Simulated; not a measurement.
# GaSb (F-43m): optical mode 1, moving along [110] against strain, fitted and tested on a withheld row

The database entry behind the starting cell differs from later determinations by our own check (about 0.4 % long), so it need not match the best structure at ambient conditions.

System: GaSb (F-43m), 1 Ga and 1 Sb in the cell. From the study “GaSb (F-43m) under uniaxial strain along [110]”.

Method: DFT LDA, scalar-relativistic, plane waves, PAW; PAW set soft_1. Settings shared by all rows: cutoff 420 eV, 12×12×12 k-mesh, Gaussian occupations. These are harmonic frequencies at zero temperature: anharmonic shifts, linewidths and thermal expansion are left out. Spin-orbit coupling is left out, which can matter for the heavy elements here. The PAW files were made for PBE; the program adapts parts of them to the functional of the run, but their partial waves stay those of PBE, an approximation that was not tested in this session. Only the zone centre was solved, so an instability at another wavevector cannot show here. The k mesh is shifted off Γ, so the gap on the mesh misses a band edge that lies there. The shift also lowers the symmetry that the program can use, which splits degenerate modes slightly; labels are left out.

Optical modes are counted from below at rest and tracked from member to member by their patterns, and modes that stay within 0.3 cm⁻¹ of each other stand once; labels, where given, are those at rest; the edges not held and the atoms are relaxed in each cell; all runs use 12×12×12 k points and Gaussian smearing of 0.015 eV.

The table, with one value held back:

| strain (%) | optical mode 1, moving along [110] (cm⁻¹) |
| --- | --- |
| -4 | 233.39 |
| -3 | 231.95 |
| -2 | ? |
| -1 | 228.18 |
| 0 | 225.81 |
| 1 | 223.29 |
| 2 | 220.44 |
| 3 | 217.32 |
| 4 | 213.94 |

Q: Choose a law, fit it, and give the withheld optical mode 1, moving along [110] (strain = -2 %).

**Law.** A mode that keeps its pattern shifts smoothly with strain, linearly at first; a cubic holds the slope and its change. In symbols, ω = c0 + c1 x + c2 x² + c3 x³, x in %, with optical mode 1, moving along [110] in cm⁻¹.

**Fit.** Least squares on 8 rows gives c0 = 225.855, c1 = -2.4434, c2 = -0.13648 and c3 = 7.3647e-4.

| strain (%) | computed | fit | computed − fit |
| --- | --- | --- | --- |
| -4 | 233.39 | 233.398 | -0.008 |
| -3 | 231.95 | 231.937 | 0.013 |
| -1 | 228.18 | 228.161 | 0.019 |
| 0 | 225.81 | 225.855 | -0.045 |
| 1 | 223.29 | 223.276 | 0.014 |
| 2 | 220.44 | 220.428 | 0.012 |
| 3 | 217.32 | 217.316 | 0.004 |
| 4 | 213.94 | 213.945 | -0.005 |

At zero strain the mode shifts by -2.44 cm⁻¹, or -1.08 %, for each percent of strain.

**Prediction.** At strain = -2 % the law predicts 230.190 cm⁻¹. The computed value is 230.21 cm⁻¹, 0.020 above the prediction (under 0.1 % of it). The row lies between fitted rows, so this is an interpolation. The miss is about equal to the rms residual of the fit, 0.019.

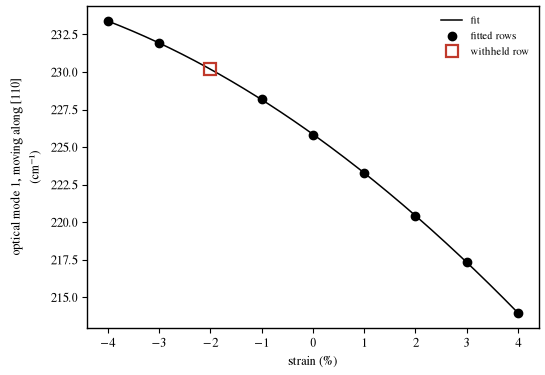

The rows, the fitted law and the withheld row.

Measured cost of this study's runs, whether or not they are used above (LDA, GaSb, 2 atoms, k-mesh 12×12×12, cutoff 420 eV), all on 4 threads of Intel Xeon Platinum 8375C at 2.90GHz (Ice Lake), shared host:

| run | runs | wall time |
| --- | --- | --- |
| cell relaxation | 10 | 10 to 42 s each |
| DFPT phonons | 9 | 28 s to 1.8 min each |

[Hosts, paths, dates, database ids (printed as entryN), source tags and the programs' standing remarks are cut or masked in the printed files.]
